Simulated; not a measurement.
# Na3BrO (Pm-3m): Na_i (6-fold void), q = −1, part 2 of 2

How does the lattice of Na3BrO (Pm-3m) respond to Na_i (6-fold void) at charge −1, and which states lie at the filling edge? The model is a cell of 60 host atoms with 1 Na put in.

Plane-wave PAW DFT, PBEsol; relaxation and single points of a defect supercell at fixed charge in a uniform background.

So far: The structure; Geometry, PBEsol.

### 2. Geometry, PBEsol (continued)

Level of this step: plane-wave PAW DFT, PBEsol; relaxation of all atoms of a defect supercell at fixed charge in a uniform background.

The steps of the relaxation:

```csv
step,energy less that of the first step (eV),largest force component (eV/Å)
1,0.0000,3.2548
2,-1.6427,1.4184
3,-2.6812,0.6000
4,-2.9953,0.1545
5,-3.0668,0.1849
6,-3.1227,0.1283
7,-3.1705,0.0878
8,-3.2036,0.0957
9,-3.2270,0.0256
10,-3.2284,0.0042
```

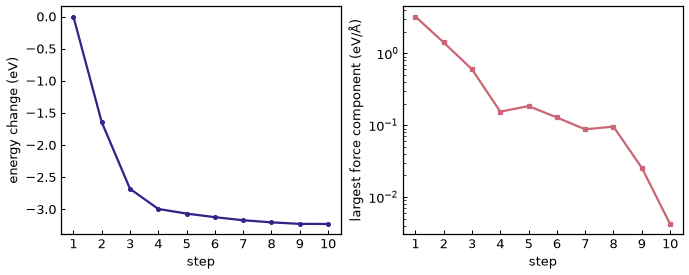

Energy and largest force along the relaxation.

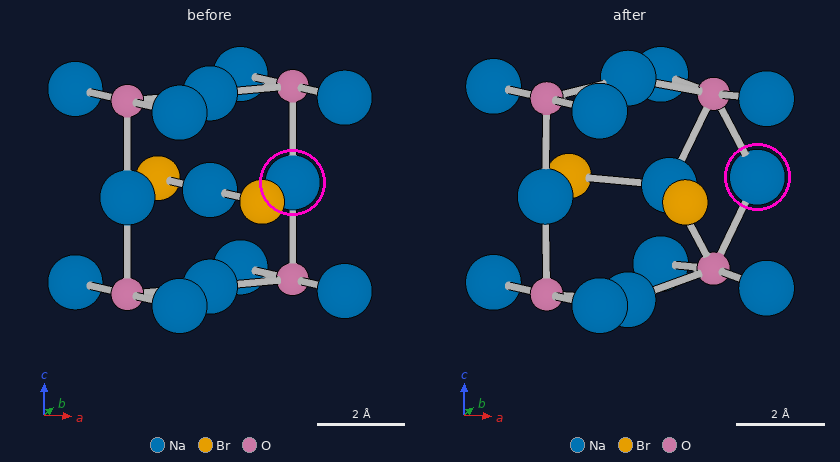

Before and after: the atoms that start within 5 Å of the centre. Na37, which moves most, is ringed if it is among them.

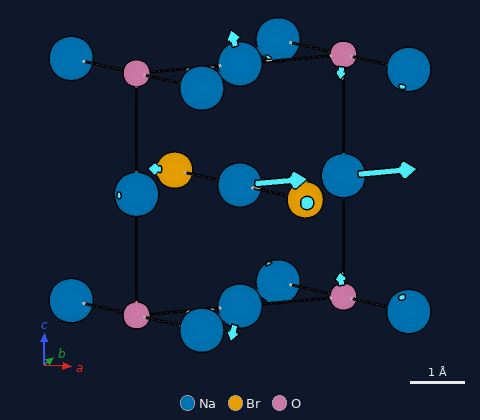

Displacements in the relaxation from the typed sites near the centre, exaggerated, the mean shift taken out; the longest in the cell stands for 1.16 Å.

The atoms that moved most (Å, from the sites as typed, ahead of the random displacement, the mean shift of all atoms taken out):

```csv
atom,dx,dy,dz,length
Na37,-0.014,1.157,-0.001,1.157
Na61,0.014,1.019,0.000,1.019
Na51,-0.013,-0.088,-0.303,0.316
Na36,-0.003,-0.089,0.302,0.315
Na49,0.005,0.014,-0.295,0.295
Na34,0.015,0.013,0.294,0.294
Br40,0.245,-0.127,0.000,0.276
Br42,-0.218,-0.132,-0.002,0.254
```

The largest force component ends at 0.0042 eV/Å, within the tolerance of 0.02 eV/Å. The energy fell by 3.23 eV, counted from the randomly displaced start.

Neighbours of Na61 at the end:

```csv
atom,distance (Å)
O43,2.364
O58,2.364
Na37,2.410
Br40,2.752
Br42,2.754
Na51,2.802
Na36,2.802
Na9,3.363
Na31,3.389
Na46,3.390
Na33,3.415
Na48,3.416
```

### 3. Levels and charges at this geometry

Defect states can disperse in a cell of this size, so the energy is taken again at a 2×2×2 shifted mesh, on the relaxed structure. This run also reports how far each state near the gap is spread, and the spin density at the nuclei.

The sampling is now a 2×2×2 shifted mesh.

Contents of qm1_M2.point/input.yaml:

```yaml
crystal:
  checkpoint: "../qm1_M2.relax.run"
  host: checkpoint
total_charge: -1
basis:
  ecutwfc: 420
  xc_grid: 2
hamiltonian:
  xc: pbesol
kpoints:
  mp_grid: { grid: [2, 2, 2], shift: [0.5, 0.5, 0.5] }
magnetization:
  spin_polarized: true
  initial_magnetization: 2
  spin_locking: { lock_magnetization: hard }
scf:
  occupations: { method: fermi_dirac, width: 0.01 }
  max_iter: 100
output:
  forces: true
  eigenvalues: true
  charged_corrections:
    epsilon: 3.26
    static_epsilon: 9.4
    defect_position: [0.833333, 0.583333, 0.0]
  eigenstates: { localisation: true }
  populations: true
  efg: {}
checkpoint:
  read: "../qm1_M2.relax.run"
  write: "../qm1_M2.point.run"
  compress: false
  write_wavefunctions: false
  write_every: 100000
```

The run is started by

```
$ dft run input.yaml --threads 4 --pin off --max-ram 7536MiB --backend cpu --events-out ev --progress --plain --runs-dir out
```

Numbers of over 12 decimals in the logs are rounded to 6 here.

The program printed:

```text
[...]
crystal.checkpoint: the structure is that of <dir>, a `relax` run, at its step 10: its result, under pbesol at a charge of -1 e; 61 atoms read, 0 with a starting moment; crystal.structure_sha256 for this input is
[...]
Crystal: 61 atoms, lattice volume = 1124.429 Å³
Basis set: ecut = 420 eV, 22007 PW (Γ), exchange–correlation on 144×180×128 points (8 copies of the dense FFT grid, shifted against one another)
Bands: 307, of which v1, the nominal top of the filled ones, is band 245 counted from 1 (244 counted from 0)
Symmetry: 1 space group operations
[...]
k-points: 4 of 8 (time reversal used)
[...]
Stability of the state it starts from, as read at its close in the collinear treatment: not read negative (Ritz values of 1 − χ₀K, real part plus size of imaginary part, from 1.0 to 1.2, by its mixing steps under no symmetry); [...]
Starting moments: Σ|m| = 2 μB on 61 of 61 sites; this step starts from the density that it was given
[...]
iter 1 solved again at ethr=9.34e-7 eV; its pass at ethr=3.10e-3 eV (dr2=4.58e-3 eV) is discarded
[...]
SCF iter   9: F=-94218.543424 eV  HF=-94218.543424 eV  |F-HF|=1.46e-10  |Δ(HF+E_count)|=  1.75e-10  Δρ=1.56e-7 (↑1.02e-7 ↓1.56e-7)  dr2=8.30e-10  dr2_m=6.78e-11  M=2.000 μB ∫|m|=2.011 μB  ethr=1.40e-12  ⟨swp⟩=2.1  Hψ=4572  notcnv=0
SCF 1 converged in 9 iterations: F = -94218.543424 eV  dr2 = 8.30e-10
[...]
SCF converged after 9 iterations
[...]
Magnetization: 2.0000 μB (246.0000 up, 244.0000 down)
Absolute magnetization: 2.0129 μB (∫|ρ↑−ρ↓|, with the PAW one-centre terms)
[...]
Per-site moments (μB) at R_I (Å): [(0.00455681, 0.933318), (0.00384893, 0.932740), (0.00460408, 0.933852), [... 58 left out ...]
Free energy (F): -94218.543424 eV
[...]
Internal energy: -94218.543325 eV  (E = F + TS)
E sigma→0 (E₀):  -94218.543375 eV
Entropy (-TS):   -0.000099 eV (-0.002 meV/atom)
Fermi energy:    6.651835 (↑ 7.207763, ↓ 4.938935) eV
[...]
--- Forces (eV/Å), atoms counted from 1 ---
  atom   1  Na    -0.00181899    -0.00994411    -0.00193012
  atom   2  Na     0.00188700    -0.00280169    -0.00164926
  [... 6 atoms left out ...]
  atom   9  Na     0.00181367     0.00919947    -0.00147114
  [... 5 atoms left out ...]
  atom  15  O     -0.00799917    -0.01931107     0.00648593
  [... 14 atoms left out ...]
  atom  30  O     -0.01218402    -0.02284721    -0.00962468
  [... 5 atoms left out ...]
  atom  36  Na     0.00126618    -0.00023048    -0.00652723
  [... 3 atoms left out ...]
  atom  40  Br     0.00032038     0.00160500     0.00097811
  [... 1 atom left out ...]
  atom  42  Br     0.00034711    -0.00423744     0.00151378
  atom  43  O     -0.00046390    -0.00076852     0.00139717
  [... 7 atoms left out ...]
  atom  51  Na     0.01050713    -0.00174602     0.00797590
  [... 6 atoms left out ...]
  atom  58  O      0.00248648     0.00245471    -0.00013908
  [... 2 atoms left out ...]
  atom  61  Na     0.00256988     0.00603787    -0.00018442
  max |Σ_I F_I| component: 1.59e-5 eV/Å
--- PAW observables at the nuclei: V_zz in 10²¹ V/m², potentials from the cell's mean, atoms counted from 1 ---
  [... 16 lines on atoms farther from the defect left out ...]
  atom   9  Na V_zz =    -4.036263   η = 0.0143   by run symmetry: allowed
            electrostatic potential = -976.725884 V   contact ρ = 5877.324356 e/Å³   contact ρ_s (e/Å³): all electrons +0.469198, valence +0.455906
  [... 10 lines on atoms farther from the defect left out ...]
  atom  15  O  V_zz =    +0.401545   η = 0.5871   by run symmetry: allowed
[...]
atom  30  O  V_zz =    +0.405303   η = 0.5710   by run symmetry: allowed
[...]
atom  36  Na V_zz =    -3.583870   η = 0.1085   by run symmetry: allowed
[...]
atom  40  Br V_zz =    +1.084745   η = 0.2888   by run symmetry: allowed
[...]
atom  42  Br V_zz =    -0.286765   η = 0.3432   by run symmetry: allowed
[...]
atom  43  O  V_zz =    +0.852357   η = 0.8675   by run symmetry: allowed
[...]
atom  51  Na V_zz =    -3.584752   η = 0.1089   by run symmetry: allowed
[...]
atom  58  O  V_zz =    +0.851361   η = 0.8664   by run symmetry: allowed
[...]
atom  61  Na V_zz =    -1.479649   η = 0.9190   by run symmetry: allowed
[...]
--- Charged-cell corrections in eV (Makov–Payne, q = -1.000 e, ε = 3.260 of the electrons, 9.400 with the ions) ---
[...]
E_corr1          = +0.589695  (monopole, q²α_M/2εL)
  F Makov-Payne    = n/a  (the rows are of the electrons' constant alone; dft place-levels tells what screens the charge)
[...]
--- Band table (eV; the first three rows and the last of 8) ---
[...]
[... further k-points left out ...]
--- Löwdin populations: 61 sites ---
  site symbol       q [e]    m [muB]
     0     Na      8.3673     0.0320
     1     Na      8.3619     0.0255
  [... 6 atoms left out ...]
     8     Na      8.3776     0.0444
  [... 5 atoms left out ...]
    14      O      7.2763     0.0212
  [... 14 atoms left out ...]
    29      O      7.2763     0.0212
  [... 5 atoms left out ...]
    35     Na      8.3943     0.0622
  [... 3 atoms left out ...]
    39     Br      7.5507     0.0271
  [... 1 atom left out ...]
    41     Br      7.5510     0.0249
    42      O      7.2712     0.0262
  [... 7 atoms left out ...]
    50     Na      8.3937     0.0615
  [... 6 atoms left out ...]
    57      O      7.2713     0.0262
  [... 2 atoms left out ...]
    60     Na      8.3828     0.0552
  spilling = 0.004646 (of n_electrons = 490.000000)
```

It took 3.6 min on 4 threads of Arm Neoverse V1, shared host; peak memory 6.3 GiB; 14 min of CPU time.

Under PBEsol at a 2×2×2 shifted mesh the largest force component on this structure is 0.02 eV/Å.

From eigenstates.tsv, first k-point; energies on the run's zero. The participation number counts the atoms that a state is spread over, of 61; bands count from 0.

```csv
spin,band,energy (eV),occupation,participation,largest share on,share
down,238,3.592,1.00,8.5,O28,0.21
down,239,3.598,1.00,10.5,O13,0.15
down,240,3.625,1.00,10.4,O13,0.15
down,241,3.632,1.00,11.3,O45,0.15
down,242,3.650,1.00,10.5,O28,0.17
down,243,3.669,1.00,8.2,O13,0.22
down,244,6.371,0.00,56.6,Na52,0.03
down,245,6.922,0.00,56.2,Na52,0.02
down,246,7.388,0.00,56.1,Br56,0.03
down,247,7.569,0.00,47.2,Na52,0.05
down,248,7.964,0.00,49.2,Na9,0.03
up,240,3.598,1.00,10.6,O13,0.15
up,241,3.610,1.00,11.9,O45,0.14
up,242,3.627,1.00,11.1,O28,0.14
up,243,3.648,1.00,7.9,O13,0.23
up,244,6.230,1.00,55.9,Na52,0.03
up,245,6.784,1.00,55.5,Na9,0.02
up,246,7.274,0.00,55.8,Br56,0.03
up,247,7.405,0.00,44.9,Na52,0.06
up,248,7.805,0.00,45.7,Na34,0.04
up,249,7.915,0.00,49.7,Na36,0.04
up,250,8.030,0.00,52.4,Na17,0.03
```

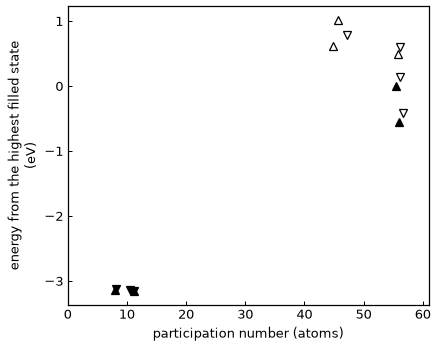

States next to the filling edge at the first k-point: energy against spread. Filled marks are occupied, open marks empty; triangles up and down are the spins.

Under PBEsol at the first k-point of a 2×2×2 shifted mesh, the highest filled state is spin up, spread over 56 of 61 atoms, and the lowest empty one, 0.41 eV below it, is spin down, spread over 57 of 61 atoms.

Löwdin populations of the atoms near the centre, and their excess over far atoms of the same element, which can also hold differences between inequivalent host sites (the log counts sites from 0):

```csv
atom,distance from the centre (Å),electrons,excess
Na61,1.02,8.383,0.013
Na9,2.34,8.378,0.007
Br42,2.49,7.551,-0.002
Br40,2.52,7.551,-0.002
Na51,2.57,8.394,0.024
Na36,2.58,8.394,0.024
O58,3.02,7.271,-0.009
O43,3.02,7.271,-0.009
```

The atoms' spheres hold 0.52 of the 2 μB, none over 0.02 μB.

Contact couplings A = (2/3) μ0 ge μB gN μN ρs / (2S h), for each element's most abundant magnetic isotope:

```csv
atom,isotope,distance from the centre (Å),contact spin density (e/Å³),A (MHz)
Br25,79Br,6.74,4.60,383.2
Br55,79Br,5.07,4.57,380.6
Br40,79Br,2.52,4.23,352.0
Br10,79Br,5.24,4.22,351.6
Br56,79Br,6.75,3.95,328.5
Br57,79Br,5.08,3.94,328.0
Br27,79Br,6.84,3.64,303.1
Br26,79Br,6.84,3.62,301.5
Br42,79Br,2.49,3.35,278.8
Br41,79Br,5.23,3.34,277.7
```

From the caveats of place-levels on the PBEsol run of this state at a 2×2×2 shifted mesh, each cut to its opening words:

- charge −1 (2 μB): it parts from the run at its places by a charge that spreads by about 4.4 Å along one vector (1.6 Å or more is wide), by its potential at epsilon 3.26, taken [...]
- charge −1 (2 μB): its alignment with the host at atomic sites is doubtful: a part of the defect, Na at [0.0841, 0.8358, 1.0000], stands 3.43 Å off the defect's place or the [...]
- charge −1 (2 μB): its alignment with the host at atomic sites is doubtful: the mean over the far sites moves by -0.1081 eV from their farther parts to their nearer, more than [...]
- charge −1 (2 μB): its displacements don't fall off away from the defect: farther atoms stand 0.016 Å off the host's places
- charge −1 (2 μB): its moments are held at its close (magnetization.spin_locking), by a field of 0.489 eV a Bohr magneton, and its energy and levels are of the state that this [...]

### 4. Results

```
charge                                                                 : −1
total moment                                                           : 2.00 μB, locked in the input
energy over the lowest state of this charge, uncorrected               : 0.78 eV
energy gained in the first finished relaxation of this state as set up : 3.23 eV, from the start as set up
largest displacement from the places given at the start                : 1.16 Å
neighbours of Na61                                                     : O 2.36, O 2.36, Na 2.41, Br 2.75, Br 2.75, Na 2.80, Na 2.80 Å
highest filled state at the first k-point                              : spin up, spread over 56 of 61 atoms
lowest empty state at the first k-point                                : 0.41 eV below it, spin down, spread over 57 of 61 atoms
```

What this shows: At charge −1 the cell relaxes by 3.23 eV from its start (a figure that depends in part on that start) in its first finished relaxation; after the last one (PBEsol) atoms stand up to 1.16 Å from the places given at the start; at the first k-point the highest filled state is spread over 56 of 61 atoms and the lowest empty one lies 0.41 eV below it. place-levels (PBEsol) holds charge −1 at 0 μB (lowest) and 2 μB (0.81 eV over the lowest), and puts (0/−1) at 2.00 eV (with band filling) above the valence top, with a gap of 1.94 eV. Another run of this charge, with another spin or start, lies 0.78 eV lower under PBEsol at a 2×2×2 shifted mesh, so this is not the ground state. The energy fell by 3.228 eV from the randomly displaced start; against the sites as typed, Na37 ends farthest off, by 1.16 Å, once the mean shift is taken out. Na61 ends 1.02 Å from where it was put, so the defect's name tells the start alone. Under PBEsol the spin or a carrier reads as spread out; as far as it is, those hyperfine couplings shrink as the cell grows and aren't those of a centre alone. Keep in mind: PBEsol makes the gap too small and tends to spread out bound carriers.

[Logs are printed without paths, hosts, clocks, repeated set-up lines and the standing remarks that a program may print on its own settings, such as how far it seeks lower states.]

[Hosts, paths, dates, database ids (printed as entryN), source tags and the programs' standing remarks are cut or masked in the printed files.]

[A defect's name tells the site on which it was built; relaxed atoms can leave that site.]

[For some hosts the program warned that the k-mesh of the response run may be too coarse for force constants and the static dielectric constant; such warnings are not shown here.]
